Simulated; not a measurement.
Field-gradient calculation of Al15CuN16 (charge −1) (part 1 of 4)

The run: field-gradient calculation of Al15CuN16 (defect cell, 32 atoms in the cell, total charge −1). Method and program: DFT, PBE, plane waves, PAW, Ueff = 4 eV on Cu d, spin-polarised.

Figures and captions count atoms from 1; the log counts them from 0 in places.

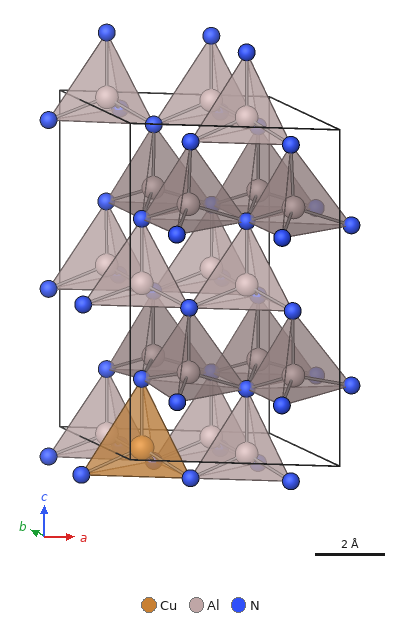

Figure 1. The structure as given in the input (polyhedral view of the cell of the calculation, seen slightly off an axis; polyhedra are completed across the faces of the cell).

Input file
```yaml
crystal:
  lattice:
    - [6.226, 0.0, 0.0]
    - [-3.113, 5.391874164, 0.0]
    - [0.0, 0.0, 9.962]
  atoms:
    - { symbol: Cu, position: [0.167212715, 0.3338423253, 0.0066776966], spin: 1.0 }
    - { symbol: Al, position: [0.1671974362, 0.3336739985, 0.4952089885] }
    - { symbol: Al, position: [0.1688253051, 0.8345443792, -0.001242235] }
    - { symbol: Al, position: [0.1670738052, 0.8336488564, 0.4999300146] }
    - { symbol: Al, position: [0.666445767, 0.3322133455, -0.0012335994] }
    - { symbol: Al, position: [0.6673363706, 0.3339342605, 0.499929085] }
    - { symbol: Al, position: [0.6664115784, 0.8345363939, -0.0012363412] }
    - { symbol: Al, position: [0.6673183482, 0.8336486773, 0.4999285218] }
    - { symbol: Al, position: [0.333689217, 0.1672379856, 0.2501306074] }
    - { symbol: Al, position: [0.3334171963, 0.1675692937, 0.7497388272] }
    - { symbol: Al, position: [0.3336371053, 0.6665784775, 0.2501408906] }
    - { symbol: Al, position: [0.3333957458, 0.6660925481, 0.7497001637] }
    - { symbol: Al, position: [0.8342025698, 0.1672198811, 0.2501379469] }
    - { symbol: Al, position: [0.8348277855, 0.1675577238, 0.7497532444] }
    - { symbol: Al, position: [0.8338965667, 0.6670747215, 0.2480908149] }
    - { symbol: Al, position: [0.8339035381, 0.6671153589, 0.7504509428] }
    - { symbol: "N", position: [0.1671364296, 0.3336068066, 0.210597613] }
    - { symbol: "N", position: [0.1671840803, 0.3336948422, 0.6864887553] }
    - { symbol: "N", position: [0.1675916069, 0.833875622, 0.1908604361] }
    - { symbol: "N", position: [0.1652702233, 0.8327815639, 0.68893734] }
    - { symbol: "N", position: [0.6670239114, 0.3333651782, 0.1908792286] }
    - { symbol: "N", position: [0.6681997319, 0.3357301452, 0.6889451] }
    - { symbol: "N", position: [0.6669747678, 0.8338720342, 0.190865843] }
    - { symbol: "N", position: [0.6681934959, 0.8327688848, 0.6889370295] }
    - { symbol: "N", position: [0.3358147751, 0.165172078, 0.4418974217] }
    - { symbol: "N", position: [0.3409614965, 0.1600863248, 0.9362080507] }
    - { symbol: "N", position: [0.3357745038, 0.6708091567, 0.4419067943] }
    - { symbol: "N", position: [0.3409326398, 0.6811510056, 0.936141889] }
    - { symbol: "N", position: [0.8300930733, 0.1651722753, 0.4419054741] }
    - { symbol: "N", position: [0.8197716535, 0.1600558213, 0.9362043536] }
    - { symbol: "N", position: [0.8339233938, 0.6670948872, 0.4391173959] }
    - { symbol: "N", position: [0.8339156937, 0.6671244887, 0.9409563371] }
  symmetry: { detect: false }
magnetization:
  spin_polarized: true
total_charge: -1
kpoints:
  mp_grid: { grid: [4, 4, 2] }
scf:
  occupations: { method: fermi_dirac, width: 0.01 }
hamiltonian:
  xc: pbe
  pseudopotentials: { kind: paw }
  hubbard: { sites: [{ species: Cu, l: d, u_eff: 4.0 }], double_counting: fll }
output:
  forces: true
  stress: true
  populations: true
  efg:
    quadrupole_moments_barn: { Cu: -0.22, Al: 0.1466, "N": 0.02044 }
    contact_densities: true
```

Run on 4 threads of Arm Neoverse V1, 24 GiB of memory available, shared host.

Run as:
```bash
dft run input.yaml --threads 4 --pin off --max-ram 8192MiB --backend cpu --events-out ev --progress --plain --runs-dir out
```

The program's output
```
Cu: projections on atomic orbitals take those of the free atom [Ne] 3s2 3p6 3d10 4s1, of charge +0.00 (hamiltonian.pseudopotentials.projection_atoms); the dataset's partial waves leave at most 2.0e-6 of an orbital's norm unspanned inside its sphere
Al: projections on atomic orbitals take those of the free atom [Ne] 3s2 3p1, of charge +0.00 (hamiltonian.pseudopotentials.projection_atoms); the dataset's partial waves leave at most 3.3e-8 of an orbital's norm unspanned inside its sphere
N: projections on atomic orbitals take those of the free atom [He] 2s2 2p3, of charge +0.00 (hamiltonian.pseudopotentials.projection_atoms); the dataset's partial waves leave at most 9.3e-9 of an orbital's norm unspanned inside its sphere
Engine: dft, aarch64-unknown-linux-gnu
Pseudopotentials: kind: paw
Pseudopotential: Cu, paw, valence charge 19, recommended cutoff 420 eV (normal), Cu.paw
Pseudopotential: Al, paw, valence charge 3, recommended cutoff 420 eV (normal), Al.paw
Pseudopotential: N, paw, valence charge 5, recommended cutoff 420 eV (normal), N.paw
Functional definition: PBE
  parameter kappa = 0.804
  parameter beta = 0.06672455060314922
  exchange = pbe_x(kappa = kappa, mu = beta*pi^2/3)
  correlation = pbe_c(beta = beta)
Crystal: 32 atoms, lattice volume = 334.422 Å³
Basis set: ecut = 420 eV, 6537 PW (Γ), exchange–correlation on 90×90×144 points (8 copies of the dense FFT grid, shifted against one another)
Bands: 105, of which v1, the nominal top of the filled ones, is band 73 counted from 1 (72 counted from 0)
Symmetry: 1 space group operations
k-points: 20 of 32 (time reversal used)
Non-local potential: Cu, projectors of the file, l = 0: 3, l = 1: 2, l = 2: 3, l = 3: 1
Non-local potential: Al, projectors of the file, l = 0: 2, l = 1: 2, l = 2: 1
Non-local potential: N, projectors of the file, l = 0: 2, l = 1: 2, l = 2: 1
PAW form: soft (Blöchl's): semilocal exchange-correlation on the pseudo side does not see the compensation charge
PAW one-centre angular grid: Cu, 590 points (default); XC on 64 Gauss nodes
PAW one-centre angular grid: Al, 110 points (default); XC on 64 Gauss nodes
PAW one-centre angular grid: N, 110 points (default); XC on 64 Gauss nodes
Initial density: superposition of atomic densities (chi_scale 0.1, normalization cell, long waves kept (reshape's long-wave potential 0.48 eV rms))
Starting moments: Σ|m| = 1 μB on 1 of 32 sites
Initial wavefunctions: pseudopotential atomic-orbital guess
Functional: x = pbe(κ = 0.804, μ = 0.2195149727645171), c = pbe(β = 0.06672455060314922)
```

The run behind this (32 atoms in its input) took 10 min of wall time on 4 threads of Arm Neoverse V1. The machine was shared, so the time is rough. The program was a development build.
